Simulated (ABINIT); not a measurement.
CaH2O2 (C2), treated twice.

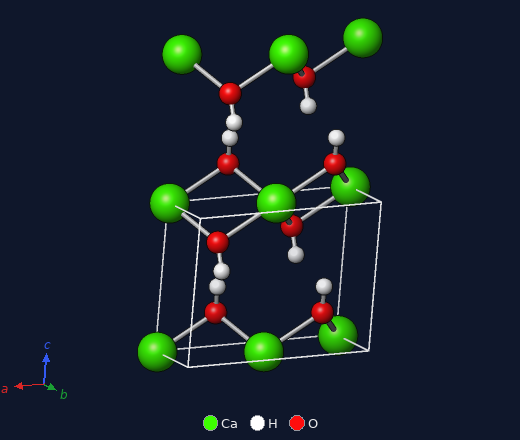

The structure (calcium green, hydrogen white, oxygen red). 1×1×2 conventional cells are drawn. Some periodic images of atoms are drawn too.

It takes space group C2 (No. 5, monoclinic). Conventional cell: a = 6.317 Å, b = 3.591 Å, c = 5.011 Å, α = 90.00°, β = 97.25°, γ = 90.00°. Ca has 6 O at 2.38 to 2.39 Å nearest. Nearest to H lie 1 O at 0.98 Å. Nearest to O lie 2 H at 0.98 to 2.33 Å and 3 Ca at 2.38 to 2.39 Å. Farther neighbours and most contacts between anions are not listed.

```xyz
5
Lattice="3.1585 -1.7957 0.0000 3.1585 1.7957 0.0000 -0.6326 0.0000 4.9711" Properties=species:S:1:pos:R:3 pbc="T T T"
Ca    3.1585   -1.5983    0.0000
H     1.4558    0.5099    2.9005
H     4.2286    0.5099    2.0706
O     1.4565    0.1925    3.8263
O     4.2279    0.1925    1.1448
```

The cell and positions are those that the Materials Project relaxed with its own functionals (PBE, PBE+U or r2SCAN), kept fixed.

The first (ABINIT, G0W0 on LDA, norm-conserving files, 4×4×2 mesh, 49 bands, screening to 106.1 eV, Godby-Needs plasmon pole) moved the gap on the mesh from 3.93 eV to 6.56 eV.

Q: What gap does the second give (ABINIT, evGW0 on LDA, norm-conserving files, 4×4×2 mesh, 49 bands, screening to 106.1 eV, Godby-Needs plasmon pole, carried to self-consistency)?

6.96 eV, that is +0.40 eV from the first. Updating the levels in G widens the gap a little.

The 4×4×2 mesh is coarse for this cell, which bears on the long-range parts of exchange and screening.

Measured cost of this study's runs, whether or not they are used above (ABINIT, LDA, CaH2O2, 5 atoms, cutoff 36 Ha), all on 4 MPI ranks of Arm Neoverse V1, shared host:

| run | k-mesh | bands | screening cutoff | frequencies | runs | wall time |
| --- | --- | --- | --- | --- | --- | --- |
| SCF | 6×6×4 | – | – | – | 1 | 38 s |
| states at fixed density | 4×4×2 | 53 | – | – | 1 | 19 s |
| screening | 4×4×2 | 49 | 3.9 Ha | plasmon pole | 1 | 19 s |
| G0W0 self-energy | 4×4×2 | 49 | 3.9 Ha | plasmon pole | 1 | 4.5 s |
| evGW0 self-energy, one cycle | 4×4×2 | 49 | 3.9 Ha | plasmon pole | 3 | 55 s each |

Each time is that of one step. Some steps read the files of earlier runs, which need not all be listed here.

[Paths, hosts, dates, memory and timing lines, banners, echoed tables and standing remarks are left out of the program output.]

[Logs are printed without paths, hosts, clocks, repeated set-up lines and the standing remarks that a program may print on its own settings, such as how far it seeks lower states.]

[Runs of the session that timed out or met a known fault of the program may be left out.]

[Hosts, paths, dates, database ids (printed as entryN), source tags and the programs' standing remarks are cut or masked in the printed files.]

[G0W0 gaps are taken among the corrected bands and points alone; a level outside them can change the order at an edge.]

[Where the unnamed code stands beside ABINIT at settings called matched, ABINIT's density can come from a denser mesh and the files from another edition; pairs whose starting gaps differed by over 0.03 eV were left out, so agreement reads better than it is.]
